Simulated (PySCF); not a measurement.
# CH6O3Si: NMR shifts, electronic excitations and K edges in gas and solvents

Aim: compute the NMR shifts, electronic excitations and K edges of CH6O3Si (`C[Si](O)(O)O`), and see what a dielectric continuum does where one was used.

The runs use PySCF 2.14.0, with density-fitted response routines of our own; the level of theory stands in each step. All values are computed, except where a source is named. Atoms are numbered from 0 throughout.

**What was measured.**

From C. Corminboeuf, T. Heine, J. Weber, Chem. Phys. Lett. 357 (2002) 1, for a solution: 29Si shift of Si1 against TMS -38.43 ppm.

The results are compared with them further down.

## 1. Starting geometry

11 atoms, charge 0, multiplicity 1; geometry from: GFN2-xTB.

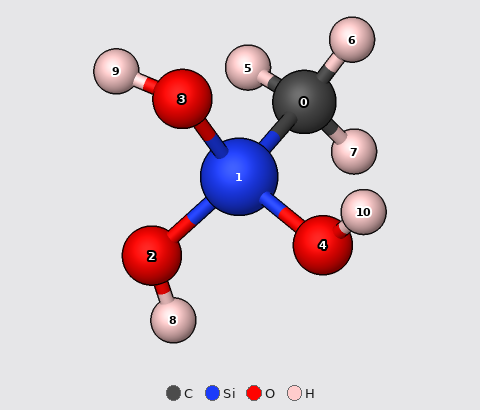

As it starts; carbon dark grey, silicon blue, oxygen red, hydrogen pink, atoms numbered; sticks join atoms by distance.

## 2. Geometry optimisation at PBE0-D3(BJ)/def2-SVP

Job settings and geometry (Å):

```
{"job": {"xc": "PBE0", "basis": "def2-SVP", "d3": "d3bj", "grid": 1, "kind": "geom"}, "charge": 0, "multiplicity": 1}
C      1.144237    -0.310841    -0.803230
Si    -0.375315     0.101140     0.259819
O     -1.747720    -0.407031    -0.455020
O     -0.504056     1.706720     0.500623
O     -0.281078    -0.612296     1.720795
H      1.007307     0.006097    -1.832700
H      2.036538     0.181512    -0.428519
H      1.343780    -1.378110    -0.816406
H     -1.993085    -1.323718    -0.379920
H     -0.878411     2.246671    -0.188061
H      0.253229    -0.207474     2.396655
```

The log of the run:

```text
step   0  E = -556.33084833  max force = 0.022444
step   1  E = -556.33342620  max force = 0.001055
step   2  E = -556.33349330  max force = 0.000712
step   3  E = -556.33355011  max force = 0.001146
step   4  E = -556.33373754  max force = 0.002064
step   5  E = -556.33277614  max force = 0.012635
step   6  E = -556.33443929  max force = 0.007125
step   7  E = -556.33406502  max force = 0.009056
step   8  E = -556.33536001  max force = 0.005601
step   9  E = -556.33588431  max force = 0.002424
step  10  E = -556.33609878  max force = 0.000811
step  11  E = -556.33615683  max force = 0.000965
step  12  E = -556.33620988  max force = 0.000709
step  13  E = -556.33626688  max force = 0.000767
step  14  E = -556.33632589  max force = 0.001379
step  15  E = -556.33638390  max force = 0.001560
step  16  E = -556.33642955  max force = 0.001188
step  17  E = -556.33645054  max force = 0.000403
step  18  E = -556.33645489  max force = 0.000256
optimisation converged
```

Run time: 91 s. Hardware: 1 thread, shared host.

Relaxation path: (the energy doesn't fall at every step)

| step | energy from step 0 (eV) | largest force component (eV/Å) |
| --- | --- | --- |
| 0 | 0.0000 | 1.1541 |
| 1 | -0.0701 | 0.0543 |
| 2 | -0.0720 | 0.0366 |
| 3 | -0.0735 | 0.0589 |
| 4 | -0.0786 | 0.1061 |
| 5 | -0.0525 | 0.6497 |
| 6 | -0.0977 | 0.3664 |
| 7 | -0.0875 | 0.4657 |
| 8 | -0.1228 | 0.2880 |
| 9 | -0.1370 | 0.1246 |
| 10 | -0.1429 | 0.0417 |
| 11 | -0.1445 | 0.0496 |
| 12 | -0.1459 | 0.0365 |
| 13 | -0.1474 | 0.0394 |
| 14 | -0.1491 | 0.0709 |
| 15 | -0.1506 | 0.0802 |
| 16 | -0.1519 | 0.0611 |
| 17 | -0.1524 | 0.0207 |
| 18 | -0.1526 | 0.0132 |

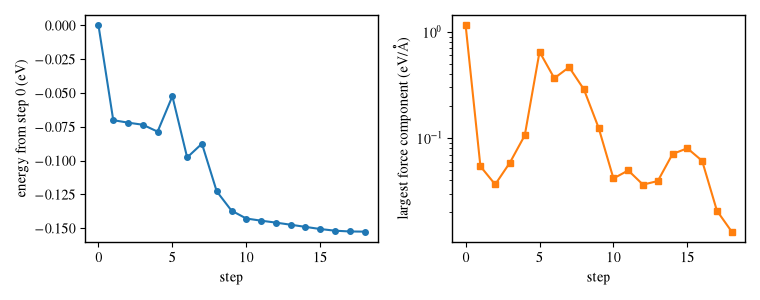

Energy and force, step by step.

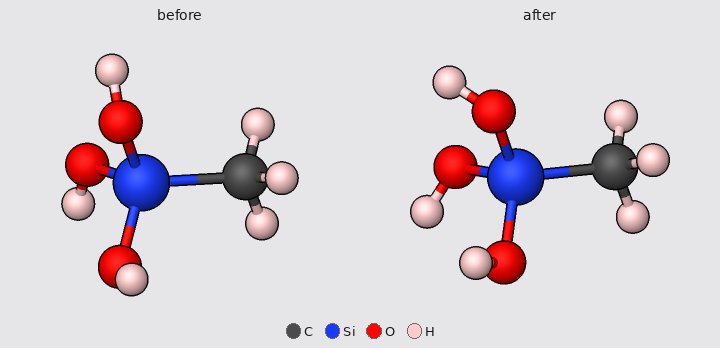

The geometry before (left) and after (right).

Distances of close pairs at the start and the end, largest changes first:

| bond | before (Å) | after (Å) | change (Å) |
| --- | --- | --- | --- |
| C0–Si1 | 1.900 | 1.847 | -0.053 |
| Si1–O3 | 1.629 | 1.664 | +0.036 |
| Si1–O2 | 1.629 | 1.662 | +0.033 |
| Si1–O4 | 1.629 | 1.662 | +0.033 |
| C0–H5 | 1.086 | 1.101 | +0.015 |
| C0–H6 | 1.086 | 1.100 | +0.014 |
| C0–H7 | 1.086 | 1.100 | +0.014 |
| O4–H10 | 0.952 | 0.962 | +0.010 |

The end geometry stands in the next job.

| at the end point | value |
| --- | --- |
| point group (found at 0.08 Å tolerance) | C1 |
| rotational constants (GHz, main isotopes) | 3.877, 3.585, 3.544 |
| dipole moment (D) | 1.50 |

## 3. Nuclear shieldings: PBE0/pcSseg-1 in acetonitrile

Job settings and geometry (Å):

```
{"job": {"kind": "nmr", "xc": "PBE0", "basis": "pcSseg-1", "solvent": "acetonitrile", "pop": true}, "charge": 0, "multiplicity": 1}
C      1.299558    -0.342503    -0.694917
Si    -0.230534    -0.054944     0.297938
O     -1.523832    -0.752722    -0.478643
O     -0.525612     1.571474     0.492039
O     -0.085656    -0.712373     1.817044
H      1.122105    -0.108426    -1.755506
H      2.121845     0.293519    -0.334584
H      1.617197    -1.393493    -0.623651
H     -2.117423    -1.247198     0.093768
H     -1.330476     1.885942     0.070865
H     -0.260856    -0.092310     2.530889
```

Method: GIAO PBE0/pcSseg-1 NMR shielding, non-relativistic, IEF-PCM acetonitrile.

The log of the run:

```text
coarse grid: 9688 points
cycle   1  E = -556.3328584440  dE =  5.352e-01  |g| = 1.127e+00  |ddm| = 2.921e+00
cycle   2  E = -556.1566463066  dE =  1.762e-01  |g| = 1.512e+00  |ddm| = 1.590e+00
cycle   3  E = -556.5518807589  dE = -3.952e-01  |g| = 7.781e-02  |ddm| = 9.860e-01
cycle   4  E = -556.5529989102  dE = -1.118e-03  |g| = 3.195e-02  |ddm| = 7.192e-02
cycle   5  E = -556.5532513735  dE = -2.525e-04  |g| = 3.434e-03  |ddm| = 2.334e-02
cycle   6  E = -556.5532538076  dE = -2.434e-06  |g| = 6.662e-04  |ddm| = 3.140e-03
final grid: 88992 points
cycle   7  E = -556.6103363120  dE = -1.801e-05  |g| = 8.882e-03  |ddm| = 1.336e-02
cycle   8  E = -556.6103239172  dE =  1.239e-05  |g| = 1.211e-02  |ddm| = 1.235e-02
cycle   9  E = -556.6103509858  dE = -2.707e-05  |g| = 4.590e-04  |ddm| = 7.146e-03
cycle  10  E = -556.6103510221  dE = -3.623e-08  |g| = 1.599e-04  |ddm| = 3.688e-04
cycle  11  E = -556.6103510282  dE = -6.123e-09  |g| = 2.311e-05  |ddm| = 1.239e-04
cycle  12  E = -556.6103510282  dE = -5.048e-11  |g| = 1.466e-05  |ddm| = 2.046e-05
converged SCF energy = -556.6103510282

GIAO shielding tensors (ppm)
atom      isotropic    diamagn.    paramagn.     s11        s22        s33       span
  0 C      189.356     257.660     -68.303    185.928    187.109    195.032      9.104
  1 Si     371.931     880.105    -508.174    350.006    353.865    411.922     61.916
  2 O      274.469     391.977    -117.508    244.001    258.319    321.087     77.086
  3 O      275.273     392.487    -117.214    246.927    258.037    320.856     73.929
  4 O      276.842     391.527    -114.685    247.697    260.731    322.098     74.400
  5 H       31.049      30.930       0.119     26.628     28.520     38.001     11.373
  6 H       31.081      30.583       0.497     26.659     28.472     38.111     11.452
  7 H       31.044      30.336       0.708     26.613     28.446     38.073     11.460
  8 H       28.794      30.529      -1.735     20.893     23.254     42.235     21.342
  9 H       28.856      31.186      -2.330     21.006     23.395     42.168     21.162
 10 H       28.819      30.645      -1.826     20.824     23.529     42.105     21.282
```

Wall time 15 s (1 thread, shared host).

Shifts follow as δ = σ(reference) − σ, with reference shieldings (ppm) from runs at the same level and on the same kind of geometry: 1H TMS 31.24, 13C TMS 185.5, 29Si TMS 351.8, 17O H2O 343.0. The references are single molecules in the same continuum, so shifts against H2O, NH3, PH3, H3PO4 or CFCl3 are not on the usual liquid scales and can be off by tens of ppm. Atoms listed in one row are averaged.

| atoms | environment | σ (ppm) | δ (ppm) | measured |
| --- | --- | --- | --- | --- |
| C0 | methyl carbon bonded to Si | 189.4 | -3.9 | – |
| H8, H9, H10 | hydrogen on an oxygen bonded to Si | 28.82 | 2.42 | – |
| H5, H6, H7 | hydrogen on a methyl carbon bonded to Si | 31.06 | 0.18 | – |
| Si1 | silicon bonded to C, 3 O | 371.9 | -20.2 | -38.4 |
| O2, O3, O4 | oxygen bonded to Si, H | 275.5 | 67.5 | – |

Measured values: solution, alcohol/water; C. Corminboeuf, T. Heine, J. Weber, Chem. Phys. Lett. 357 (2002) 1, against TMS.

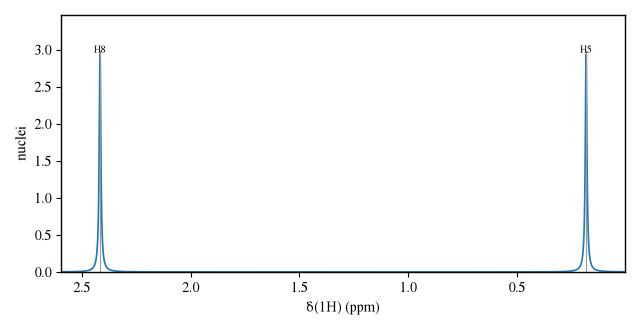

1H lines at the computed shifts, without couplings. Lines are broadened to a width of 0.01 ppm (Lorentzian).

Charges from the same density, by scheme (e):

| atoms | Mulliken | IAO | Hirshfeld | ESP fit |
| --- | --- | --- | --- | --- |
| C0 | -0.67 | -0.78 | -0.22 | -0.71 |
| Si1 | 1.19 | 1.58 | 0.53 | 1.33 |
| O2, O3, O4 | -0.61 | -0.82 | -0.34 | -0.84 |

IAO charges:

| atom | value (e) |
| --- | --- |
| C0 | -0.78 |
| Si1 | 1.58 |
| O2 | -0.82 |
| O3 | -0.82 |
| O4 | -0.82 |
| H5 | 0.17 |
| H6 | 0.17 |
| H7 | 0.17 |
| H8 | 0.38 |
| H9 | 0.38 |
| H10 | 0.38 |

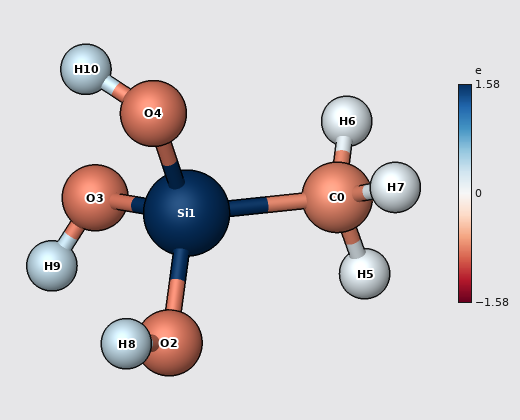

IAO charges, as colours on the atoms.

Mayer bond orders: C0–Si1 0.95, Si1–O2 1.03, Si1–O3 1.02, Si1–O4 1.03.

## 4. NMR shieldings: PBE0/pcSseg-1 in chloroform

Settings changed since step 3:

```diff
@@ -1,2 +1,2 @@
-{"job": {"kind": "nmr", "xc": "PBE0", "basis": "pcSseg-1", "solvent": "acetonitrile", "pop": true}, "charge": 0, "multiplicity": 1}
+{"job": {"kind": "nmr", "xc": "PBE0", "basis": "pcSseg-1", "solvent": "chloroform", "pop": false}, "charge": 0, "multiplicity": 1}
 C      1.299558    -0.342503    -0.694917
```

Level: GIAO PBE0/pcSseg-1 NMR shielding, non-relativistic, IEF-PCM chloroform.

The log of the run:

```text
coarse grid: 9688 points
cycle   1  E = -556.3266913358  dE =  5.413e-01  |g| = 1.131e+00  |ddm| = 2.921e+00
cycle   2  E = -556.1473403440  dE =  1.794e-01  |g| = 1.521e+00  |ddm| = 1.608e+00
cycle   3  E = -556.5478264745  dE = -4.005e-01  |g| = 7.835e-02  |ddm| = 9.995e-01
cycle   4  E = -556.5489555894  dE = -1.129e-03  |g| = 3.240e-02  |ddm| = 7.289e-02
cycle   5  E = -556.5492153699  dE = -2.598e-04  |g| = 3.581e-03  |ddm| = 2.380e-02
cycle   6  E = -556.5492179857  dE = -2.616e-06  |g| = 7.211e-04  |ddm| = 3.172e-03
final grid: 88992 points
cycle   7  E = -556.6063267550  dE = -1.797e-05  |g| = 8.905e-03  |ddm| = 1.339e-02
cycle   8  E = -556.6063141473  dE =  1.261e-05  |g| = 1.216e-02  |ddm| = 1.244e-02
cycle   9  E = -556.6063415089  dE = -2.736e-05  |g| = 4.652e-04  |ddm| = 7.212e-03
cycle  10  E = -556.6063415460  dE = -3.707e-08  |g| = 1.627e-04  |ddm| = 3.746e-04
cycle  11  E = -556.6063415522  dE = -6.247e-09  |g| = 2.748e-05  |ddm| = 1.257e-04
cycle  12  E = -556.6063415523  dE = -8.390e-11  |g| = 1.617e-05  |ddm| = 2.381e-05
converged SCF energy = -556.6063415523

GIAO shielding tensors (ppm)
atom      isotropic    diamagn.    paramagn.     s11        s22        s33       span
  0 C      189.112     257.490     -68.378    185.746    186.952    194.637      8.891
  1 Si     371.815     880.059    -508.244    349.618    353.623    412.204     62.586
  2 O      273.550     391.614    -118.063    243.297    257.501    319.853     76.556
  3 O      274.322     392.140    -117.818    245.751    257.630    319.583     73.832
  4 O      275.937     391.152    -115.215    246.697    260.219    320.894     74.197
  5 H       31.070      30.935       0.135     26.660     28.555     37.994     11.334
  6 H       31.098      30.587       0.511     26.687     28.503     38.102     11.415
  7 H       31.046      30.330       0.715     26.621     28.460     38.056     11.435
  8 H       29.020      30.656      -1.635     21.205     23.527     42.329     21.125
  9 H       29.082      31.309      -2.228     21.320     23.667     42.259     20.939
 10 H       29.039      30.765      -1.726     21.128     23.794     42.195     21.067
```

It took 11 s on 1 thread, shared host.

Key values: δ C0 -3.9, Si1 -20.0, O2 66.4, H8 2.20, H5 0.18 ppm (means over like atoms).

## 5. NMR shieldings: PBE0/pcSseg-1 in methanol

Settings changed since step 4:

```diff
@@ -1,2 +1,2 @@
-{"job": {"kind": "nmr", "xc": "PBE0", "basis": "pcSseg-1", "solvent": "chloroform", "pop": false}, "charge": 0, "multiplicity": 1}
+{"job": {"kind": "nmr", "xc": "PBE0", "basis": "pcSseg-1", "solvent": "methanol", "pop": false}, "charge": 0, "multiplicity": 1}
 C      1.299558    -0.342503    -0.694917
```

Level: GIAO PBE0/pcSseg-1 NMR shielding, non-relativistic, IEF-PCM methanol.

The log of the run:

```text
coarse grid: 9688 points
cycle   1  E = -556.3327615838  dE =  5.353e-01  |g| = 1.127e+00  |ddm| = 2.921e+00
cycle   2  E = -556.1565023871  dE =  1.763e-01  |g| = 1.513e+00  |ddm| = 1.590e+00
cycle   3  E = -556.5518160378  dE = -3.953e-01  |g| = 7.782e-02  |ddm| = 9.862e-01
cycle   4  E = -556.5529343563  dE = -1.118e-03  |g| = 3.195e-02  |ddm| = 7.194e-02
cycle   5  E = -556.5531869273  dE = -2.526e-04  |g| = 3.437e-03  |ddm| = 2.334e-02
cycle   6  E = -556.5531893642  dE = -2.437e-06  |g| = 6.669e-04  |ddm| = 3.140e-03
final grid: 88992 points
cycle   7  E = -556.6102722901  dE = -1.801e-05  |g| = 8.882e-03  |ddm| = 1.337e-02
cycle   8  E = -556.6102598921  dE =  1.240e-05  |g| = 1.211e-02  |ddm| = 1.235e-02
cycle   9  E = -556.6102869652  dE = -2.707e-05  |g| = 4.591e-04  |ddm| = 7.147e-03
cycle  10  E = -556.6102870014  dE = -3.624e-08  |g| = 1.600e-04  |ddm| = 3.689e-04
cycle  11  E = -556.6102870076  dE = -6.124e-09  |g| = 2.316e-05  |ddm| = 1.239e-04
cycle  12  E = -556.6102870076  dE = -5.389e-11  |g| = 1.469e-05  |ddm| = 2.051e-05
converged SCF energy = -556.6102870076

GIAO shielding tensors (ppm)
atom      isotropic    diamagn.    paramagn.     s11        s22        s33       span
  0 C      189.353     257.657     -68.304    185.925    187.106    195.026      9.101
  1 Si     371.929     880.105    -508.176    349.999    353.860    411.928     61.929
  2 O      274.455     391.971    -117.516    243.991    258.305    321.068     77.078
  3 O      275.259     392.482    -117.223    246.909    258.030    320.837     73.927
  4 O      276.828     391.521    -114.693    247.682    260.722    322.079     74.397
  5 H       31.050      30.930       0.120     26.629     28.520     38.000     11.372
  6 H       31.081      30.583       0.498     26.659     28.472     38.111     11.451
  7 H       31.044      30.336       0.708     26.613     28.446     38.073     11.460
  8 H       28.798      30.531      -1.733     20.898     23.259     42.236     21.339
  9 H       28.860      31.188      -2.328     21.011     23.400     42.169     21.159
 10 H       28.823      30.647      -1.824     20.829     23.533     42.107     21.278
```

It took 11 s on 1 thread, shared host.

This run: δ C0 -3.9, Si1 -20.2, O2 67.5, H8 2.41, H5 0.18 ppm (means over like atoms).

## 6. Nuclear shieldings: WP04/pcSseg-1 in chloroform

Settings changed since step 5:

```diff
@@ -1,2 +1,2 @@
-{"job": {"kind": "nmr", "xc": "PBE0", "basis": "pcSseg-1", "solvent": "methanol", "pop": false}, "charge": 0, "multiplicity": 1}
+{"job": {"kind": "nmr", "xc": "WP04", "basis": "pcSseg-1", "solvent": "chloroform", "pop": false}, "charge": 0, "multiplicity": 1}
 C      1.299558    -0.342503    -0.694917
```

With the program's defaults for keys left out, this is: GIAO WP04/pcSseg-1 NMR shielding, non-relativistic, IEF-PCM chloroform.

The log of the run:

```text
coarse grid: 9688 points
cycle   1  E = -565.1079028366  dE =  6.901e-01  |g| = 1.706e+00  |ddm| = 3.015e+00
cycle   2  E = -564.4371660421  dE =  6.707e-01  |g| = 2.521e+00  |ddm| = 2.523e+00
cycle   3  E = -565.5900261878  dE = -1.153e+00  |g| = 1.723e-01  |ddm| = 1.774e+00
cycle   4  E = -565.5944045113  dE = -4.378e-03  |g| = 9.013e-02  |ddm| = 1.688e-01
cycle   5  E = -565.5964305763  dE = -2.026e-03  |g| = 8.600e-03  |ddm| = 6.441e-02
cycle   6  E = -565.5964412993  dE = -1.072e-05  |g| = 2.081e-03  |ddm| = 8.686e-03
cycle   7  E = -565.5964420224  dE = -7.231e-07  |g| = 9.160e-04  |ddm| = 2.256e-03
final grid: 88992 points
cycle   8  E = -565.6753550605  dE = -3.992e-05  |g| = 6.362e-03  |ddm| = 1.637e-02
cycle   9  E = -565.6753474776  dE =  7.583e-06  |g| = 8.656e-03  |ddm| = 1.005e-02
cycle  10  E = -565.6753637509  dE = -1.627e-05  |g| = 8.771e-04  |ddm| = 5.778e-03
cycle  11  E = -565.6753638670  dE = -1.161e-07  |g| = 2.329e-04  |ddm| = 6.625e-04
cycle  12  E = -565.6753638770  dE = -9.960e-09  |g| = 7.411e-05  |ddm| = 1.836e-04
cycle  13  E = -565.6753638779  dE = -9.591e-10  |g| = 1.797e-05  |ddm| = 6.163e-05
converged SCF energy = -565.6753638779

GIAO shielding tensors (ppm)
atom      isotropic    diamagn.    paramagn.     s11        s22        s33       span
  0 C      176.385     256.759     -80.374    173.446    174.516    181.192      7.746
  1 Si     376.838     882.036    -505.198    353.099    357.085    420.331     67.232
  2 O      272.834     394.142    -121.308    240.783    257.553    320.167     79.383
  3 O      273.433     394.507    -121.074    241.850    259.286    319.162     77.312
  4 O      274.877     393.497    -118.619    242.982    261.019    320.631     77.649
  5 H       31.302      31.199       0.102     27.241     29.016     37.649     10.407
  6 H       31.322      30.783       0.539     27.258     28.969     37.738     10.479
  7 H       31.277      30.478       0.799     27.208     28.925     37.699     10.492
  8 H       29.314      30.898      -1.584     21.554     24.098     42.291     20.737
  9 H       29.370      31.584      -2.214     21.649     24.226     42.234     20.584
 10 H       29.325      30.984      -1.659     21.468     24.341     42.167     20.698
```

Run time: 11 s. Hardware: 1 thread, shared host.

Key values: δ C0 -3.3, Si1 -38.2, O2 51.2, H8 2.21, H5 0.25 ppm (means over like atoms).

## 7. NMR shieldings: wB97X-D/pcSseg-1 in chloroform

Settings changed since step 6:

```diff
@@ -1,2 +1,2 @@
-{"job": {"kind": "nmr", "xc": "WP04", "basis": "pcSseg-1", "solvent": "chloroform", "pop": false}, "charge": 0, "multiplicity": 1}
+{"job": {"kind": "nmr", "xc": "wB97X-D", "basis": "pcSseg-1", "solvent": "chloroform", "pop": false}, "charge": 0, "multiplicity": 1}
 C      1.299558    -0.342503    -0.694917
```

Level: GIAO wB97X-D/pcSseg-1 NMR shielding, non-relativistic, IEF-PCM chloroform.

The log of the run:

```text
coarse grid: 9688 points
cycle   1  E = -556.6592423145  dE =  5.284e-01  |g| = 1.107e+00  |ddm| = 2.847e+00
cycle   2  E = -556.6443555108  dE =  1.489e-02  |g| = 1.187e+00  |ddm| = 1.233e+00
cycle   3  E = -556.8718535655  dE = -2.275e-01  |g| = 4.890e-02  |ddm| = 6.340e-01
cycle   4  E = -556.8723720080  dE = -5.184e-04  |g| = 2.021e-02  |ddm| = 5.416e-02
cycle   5  E = -556.8724771882  dE = -1.052e-04  |g| = 5.024e-03  |ddm| = 2.059e-02
cycle   6  E = -556.8724847183  dE = -7.530e-06  |g| = 5.943e-04  |ddm| = 5.969e-03
final grid: 88992 points
cycle   7  E = -556.9299979264  dE = -1.007e-04  |g| = 3.968e-03  |ddm| = 2.586e-02
cycle   8  E = -556.9300009375  dE = -3.011e-06  |g| = 2.934e-03  |ddm| = 5.955e-03
cycle   9  E = -556.9300024186  dE = -1.481e-06  |g| = 6.080e-04  |ddm| = 1.861e-03
cycle  10  E = -556.9300025350  dE = -1.164e-07  |g| = 2.666e-04  |ddm| = 1.022e-03
cycle  11  E = -556.9300025529  dE = -1.796e-08  |g| = 5.568e-05  |ddm| = 2.929e-04
cycle  12  E = -556.9300025541  dE = -1.181e-09  |g| = 1.491e-05  |ddm| = 8.987e-05
cycle  13  E = -556.9300025542  dE = -6.457e-11  |g| = 6.294e-06  |ddm| = 2.328e-05
converged SCF energy = -556.9300025542

GIAO shielding tensors (ppm)
atom      isotropic    diamagn.    paramagn.     s11        s22        s33       span
  0 C      188.785     257.584     -68.799    185.580    186.724    194.050      8.469
  1 Si     372.519     880.047    -507.528    349.957    353.939    413.662     63.705
  2 O      276.060     392.150    -116.089    245.890    260.125    322.166     76.277
  3 O      276.829     392.659    -115.830    248.079    260.679    321.729     73.650
  4 O      278.362     391.670    -113.308    248.823    263.217    323.046     74.223
  5 H       31.173      31.076       0.098     26.785     28.667     38.068     11.283
  6 H       31.198      30.719       0.479     26.806     28.613     38.175     11.369
  7 H       31.149      30.454       0.695     26.747     28.574     38.126     11.380
  8 H       29.105      30.666      -1.561     21.262     23.640     42.415     21.153
  9 H       29.166      31.336      -2.170     21.378     23.775     42.346     20.968
 10 H       29.126      30.788      -1.662     21.190     23.905     42.283     21.093
```

Run time: 14 s. Hardware: 1 thread, shared host.

Key values: δ C0 -3.5, Si1 -19.7, O2 62.5, H8 2.23, H5 0.19 ppm (means over like atoms).

(Part 1 of 2 ends here.)
